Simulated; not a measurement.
# Single-point calculation of GeSiC2

System: GeSiC2 (P3m1, 8 atoms in the cell).
Method: DFT, PBE, plane waves, PAW, Ueff = 40 eV on Si p, no spin polarisation.

The structure was made by a generator, so it may or may not be a known phase. Some settings of this run were made unusual or wrong on purpose.

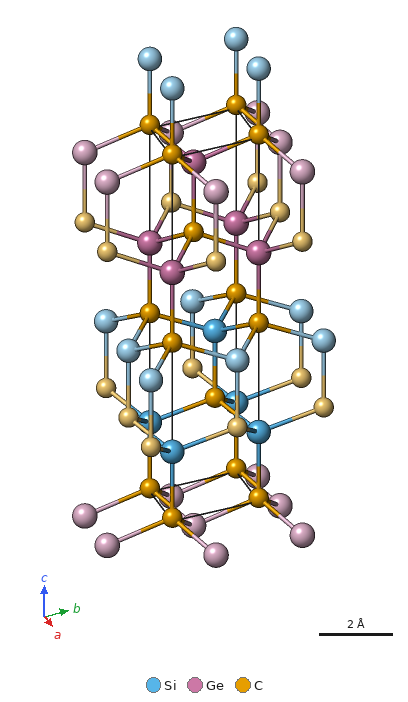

Figure 1. The input geometry (ball-and-stick view of the cell of the calculation, seen slightly off an axis; neighbours outside the cell are drawn fainter). An atom can appear more than once, as a periodic image.

## Input
```yaml
crystal:
  lattice:
    - [3.1735443063, 0.0, 0.0]
    - [-1.5867721532, 2.7483699893, 0.0]
    - [0.0, 0.0, 10.4008036249]
  atoms:
    - { symbol: Si, position: [0.3333333333, 0.6666666667, 0.4329807669] }
    - { symbol: Si, position: [0.0, 0.0, 0.1908848229] }
    - { symbol: Ge, position: [0.6666666667, 0.3333333333, 0.9425206355] }
    - { symbol: Ge, position: [0.0, 0.0, 0.6845371739] }
    - { symbol: C, position: [0.6666666667, 0.3333333333, 0.7505937059] }
    - { symbol: C, position: [0.3333333333, 0.6666666667, 0.2493908178] }
    - { symbol: C, position: [0.0, 0.0, 0.4914723001] }
    - { symbol: C, position: [0.0, 0.0, 0.0096177168] }
basis:
  ecutwfc: 420
kpoints:
  mp_grid: { grid: [12, 12, 4] }
hamiltonian:
  xc: pbe
  hubbard: { sites: [{ species: Si, l: p, u_eff: 40.0 }] }
scf:
  occupations: { method: gaussian, width: 0.02 }
  max_iter: 75
output:
  forces: true
  eigenvalues: true
  stress: true
```

Launch command:
```bash
dft run input.yaml --threads 1 --pin off --max-ram 2560MiB --backend cpu --events-out ev --progress --plain --runs-dir out
```

## Log
```
Si: projections on atomic orbitals take those of the free atom [Ne] 3s2 3p2, of charge +0.00 (hamiltonian.pseudopotentials.projection_atoms); the dataset's partial waves leave at most 6.1e-8 of an orbital's norm unspanned inside its sphere
Ge: projections on atomic orbitals take those of the free atom [Ar] 3d10 4s2 4p2, of charge +0.00 (hamiltonian.pseudopotentials.projection_atoms); the dataset's partial waves leave at most 1.2e-6 of an orbital's norm unspanned inside its sphere
C: projections on atomic orbitals take those of the free atom [He] 2s2 2p2, of charge +0.00 (hamiltonian.pseudopotentials.projection_atoms); the dataset's partial waves leave at most 3.7e-9 of an orbital's norm unspanned inside its sphere
Engine: dft, x86_64-unknown-linux-gnu
Pseudopotentials: kind: paw
Pseudopotential: Si, paw, valence charge 4, recommended cutoff 420 eV (normal), Si.paw
Pseudopotential: Ge, paw, valence charge 14, recommended cutoff 420 eV (normal), Ge.paw
Pseudopotential: C, paw, valence charge 4, recommended cutoff 420 eV (normal), C.paw
Functional definition: PBE
  parameter kappa = 0.804
  parameter beta = 0.06672455060314922
  exchange = pbe_x(kappa = kappa, mu = beta*pi^2/3)
  correlation = pbe_c(beta = beta)
Crystal: 8 atoms, lattice volume = 90.717 Å³
Basis set: ecut = 420 eV, 1787 PW (Γ), exchange–correlation on 48×48×144 points (8 copies of the dense FFT grid, shifted against one another)
Bands: 34, of which v1, the nominal top of the filled ones, is band 26 counted from 1 (25 counted from 0)
Symmetry: 6 space group operations
Space group: P3m1 (ITA 156), of the structure as read, at distance tolerance 4.5e-5 Å
k-points: 69 of 576 (time reversal used)
Non-local potential: Si, projectors of the file, l = 0: 2, l = 1: 2, l = 2: 2
Non-local potential: Ge, projectors of the file, l = 0: 2, l = 1: 2, l = 2: 3, l = 3: 1
Non-local potential: C, projectors of the file, l = 0: 2, l = 1: 2, l = 2: 1
PAW form: soft (Blöchl's): semilocal exchange-correlation on the pseudo side does not see the compensation charge
PAW one-centre angular grid: Si, 110 points (default); XC on 64 Gauss nodes
PAW one-centre angular grid: Ge, 590 points (default); XC on 64 Gauss nodes
PAW one-centre angular grid: C, 110 points (default); XC on 64 Gauss nodes
Initial density: superposition of atomic densities (chi_scale 0.1, normalization cell, long waves of neutral atoms under a Hubbard term (reshape's long-wave potential 0.14 eV rms, cloud 1.96 Å wide))
Initial wavefunctions: pseudopotential atomic-orbital guess
Functional: x = pbe(κ = 0.804, μ = 0.2195149727645171), c = pbe(β = 0.06672455060314922)
SCF iter   1: F=—  HF=-10825.490122 eV  |F-HF|=—  |Δ(HF+E_count)|=         —  Δρ=1.65e-1  dr2=3.07e1  ethr=3.10e-3  ⟨swp⟩=6.7  Hψ=10827  notcnv=0
preconditioner: auto → Resta (q_TF=auto, 2.487 Å⁻¹)  ε∞=3.2  [insulator: Δε(μ)=4.275 eV  Ē_g=18.839 eV  σ=0.020 eV  W_gap=1.00  n_scr=26 (ndim 8)  ℏωp=28.1 eV  f_vac=0.000  D(μ)=0.00/eV (n_scr^D=0)  ε∞_Penn≈3.2]
SCF iter   2: F=—  HF=-10821.573678 eV  |F-HF|=—  |Δ(HF+E_count)|=    3.92e0  Δρ=6.20e-2  dr2=4.62e0  ethr=3.10e-3  ⟨swp⟩=4.1  Hψ=5470  notcnv=0  defer=163
SCF iter   3: F=—  HF=-10822.992896 eV  |F-HF|=—  |Δ(HF+E_count)|=    1.42e0  Δρ=1.70e-2  dr2=3.07e-1  ethr=3.10e-3  ⟨swp⟩=5.3  Hψ=6824  notcnv=0  defer=147
SCF iter   4: F=—  HF=-10823.408382 eV  |F-HF|=—  |Δ(HF+E_count)|=   4.15e-1  Δρ=6.02e-3  dr2=4.15e-2  ethr=5.90e-4  ⟨swp⟩=5.0  Hψ=5816  notcnv=0  defer=147
SCF iter   5: F=—  HF=-10823.403421 eV  |F-HF|=—  |Δ(HF+E_count)|=   4.96e-3  Δρ=1.94e-3  dr2=2.25e-3  ethr=7.99e-5  ⟨swp⟩=4.3  Hψ=5547  notcnv=0  defer=147
SCF iter   6: F=—  HF=-10823.405565 eV  |F-HF|=—  |Δ(HF+E_count)|=   2.14e-3  Δρ=5.38e-4  dr2=1.88e-4  ethr=4.33e-6  ⟨swp⟩=3.2  Hψ=5297  notcnv=0  defer=147
SCF iter   7: F=—  HF=-10823.405754 eV  |F-HF|=—  |Δ(HF+E_count)|=   1.89e-4  Δρ=1.79e-4  dr2=3.23e-5  ethr=3.62e-7  ⟨swp⟩=3.0  Hψ=4498  notcnv=0  defer=147
SCF iter   8: F=—  HF=-10823.405755 eV  |F-HF|=—  |Δ(HF+E_count)|=   1.62e-6  Δρ=4.66e-5  dr2=1.95e-6  ethr=6.21e-8  ⟨swp⟩=2.6  Hψ=4164  notcnv=0  defer=147
SCF iter   9: F=—  HF=-10823.405759 eV  |F-HF|=—  |Δ(HF+E_count)|=   3.31e-6  Δρ=1.59e-5  dr2=2.76e-7  ethr=3.74e-9  ⟨swp⟩=3.1  Hψ=4749  notcnv=0  defer=147
SCF iter  10: F=-10823.405759 eV  HF=-10823.405759 eV  |F-HF|=1.41e-8  |Δ(HF+E_count)|=   1.92e-7  Δρ=6.47e-6  dr2=5.09e-8  ethr=1.92e-10  ⟨swp⟩=20.1  Hψ=17613  notcnv=0
SCF 1 converged in 10 iterations: F = -10823.405759 eV  dr2 = 5.09e-8
  greatest PAW one-centre occupation: 0.998 electrons in one spin orbital (limit 2), on the Ge atom at site 2 (counted from 0), in its partial waves of l = 2
```

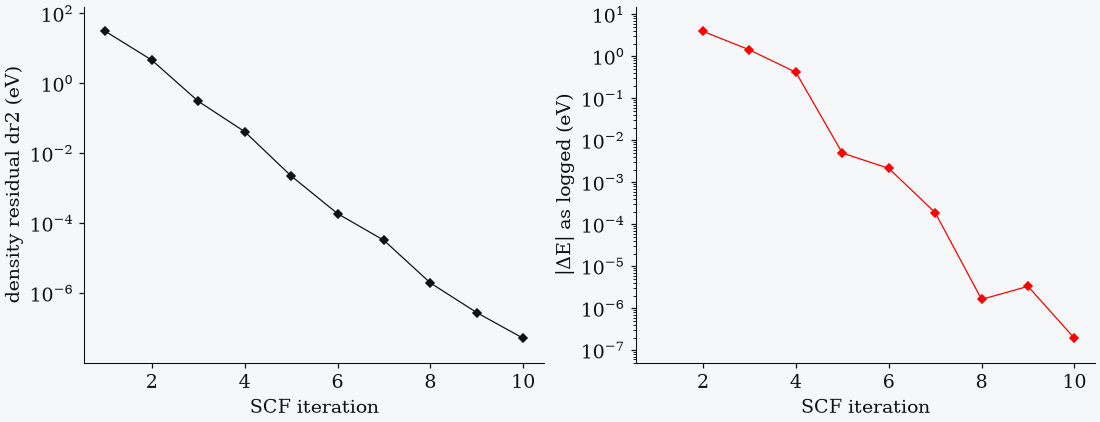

Figure 2. Convergence of the self-consistent field: density residual dr2 and size of the energy change against the SCF iteration. The residual falls at every step.

```
SCF converged after 10 iterations
Free energy (F): -10823.405759 eV
Harris-Foulkes:  -10823.405759 eV  (|F-HF|=1.41e-8)
Internal energy: -10823.405759 eV  (E = F + TS)
E sigma→0 (E₀):  -10823.405759 eV
Fermi energy:    12.978317 eV
--- Per-component energies (eV) ---
  E_band       = -53.436367
  E_kinetic    = 708.842976
  E_local      = -6687.868649  (includes V_loc(G=0)·N_el)
  E_nonlocal   = 1000.590277
  E_hartree    = 3023.415968
  E_xc         = -465.251372
  E_vxc        = -475.996823  (∫ρ·V_xc dr)
  E_hubbard    = 21.680023  (on-site DFT+U / exact-exchange correction)
  E_vhub       = 19.259064  (the Hubbard potential's part of the band-sum identity)
  E_paw        = -5465.384315  (= ΣΔE_a)
  E_vpaw       = -665.099160  (= ΣTr[D̂ρ^β])
  E_aug_tail   = 0.000411  (compensation charges beyond the density's cutoff)
  E_ewald      = -2959.431078
  E_smearing   = -0.000000  (= −TS)
  E_closure    = 0.000000  (closes the sum)
  Σ components = -10823.405759   (vs F -10823.405759, Δ=0.00e0)
--- Forces (eV/Å), atoms counted from 1 ---
  atom   1  Si     0.00000000     0.00000000     1.38288778
  atom   2  Si     0.00000000     0.00000000     1.11192214
  atom   3  Ge     0.00000000     0.00000000    -0.82033896
  atom   4  Ge     0.00000000    -0.00000000    -0.93212990
  atom   5  C      0.00000000     0.00000000     0.14240381
  atom   6  C     -0.00000000     0.00000000     0.15398150
  atom   7  C      0.00000000     0.00000000     0.89960887
  atom   8  C      0.00000000    -0.00000000    -1.93839917
  max |Σ_I F_I| component: 6.39e-5 eV/Å
--- Stress (GPa, compression-positive) ---
       20.969570      -0.000000       0.000000
       -0.000000      20.969570      -0.000000
        0.000000      -0.000000      15.280201
  P = ⅓ Tr σ = 19.0731 GPa (190.731 kbar)
--- Band table (eV; the first three rows and the last of 69) ---
  k-point 0: bands = ["-12.5025", "-12.4742", "-12.4742", "-12.4003", "-12.4003", "-12.3350", "-12.3350", "-12.3262", "-12.2391", "-12.2391", "-4.9401", "-2.6766", "-2.5803", "-0.5056", "4.1357", "7.2453", "7.9181", "10.5853", "10.5853", "10.8531", "10.8531", "10.9438", "10.9438", "11.2753", "11.6172", "11.6172", "15.2928", "15.6804", "16.5346", "16.6372", "18.0935", "18.0935", "18.4998", "19.2632"]
  k-point 1: bands = ["-12.5024", "-12.4742", "-12.4742", "-12.4003", "-12.4003", "-12.3350", "-12.3350", "-12.3261", "-12.2391", "-12.2391", "-4.8530", "-2.9600", "-2.2305", "-0.5600", "4.1990", "6.6811", "8.7015", "10.5672", "10.5672", "10.8551", "10.8551", "10.8943", "10.9776", "10.9776", "11.5980", "11.5980", "15.2926", "16.0124", "16.2944", "16.8798", "18.1548", "18.1548", "18.3003", "19.1140"]
  k-point 2: bands = ["-12.5024", "-12.4742", "-12.4742", "-12.4003", "-12.4003", "-12.3350", "-12.3350", "-12.3261", "-12.2391", "-12.2391", "-4.7683", "-3.0871", "-2.0306", "-0.6228", "4.2706", "6.3544", "9.4987", "10.2637", "10.5513", "10.5513", "10.8562", "10.8562", "11.0115", "11.0115", "11.5774", "11.5774", "15.3040", "16.1533", "16.4458", "16.9324", "18.0650", "18.2332", "18.2332", "18.9592"]
  k-point 68: bands = ["-12.4858", "-12.4564", "-12.4485", "-12.4071", "-12.4002", "-12.3382", "-12.2962", "-12.2644", "-12.2516", "-12.2506", "0.0508", "0.7094", "1.0679", "2.3430", "3.4266", "3.4944", "4.9097", "5.4157", "5.8947", "6.7850", "7.9002", "8.9966", "9.3626", "9.5743", "10.0388", "10.9835", "15.4391", "16.6079", "16.9869", "18.4514", "18.7684", "19.3333", "19.6040", "19.8466"]
Occupation matrices written to [file]
```

## Outcome

- outcome: converged
- space group (tolerance 0.01 Å): P3m1 (156)
- electrons treated: 52
- free energy: −10823.4058 eV
- Fermi energy: 12.978 eV
- gap on the k-point mesh: 2.72 eV
- pressure: 19.07 GPa
- largest force (length of the vector): 1.938 eV/Å
- hardware: 1 thread of Intel Xeon @ 2.50GHz (Skylake/Cascade Lake), 189 GiB of memory available, shared host
- wall time: 64 s
- peak memory: 0.58 GiB

## What went wrong

The input was spoiled on purpose: an enormous or negative U (`hamiltonian.hubbard`). Such a U drives the occupations to unphysical values. The program still converged, but the numbers can't be taken as results for the intended system.
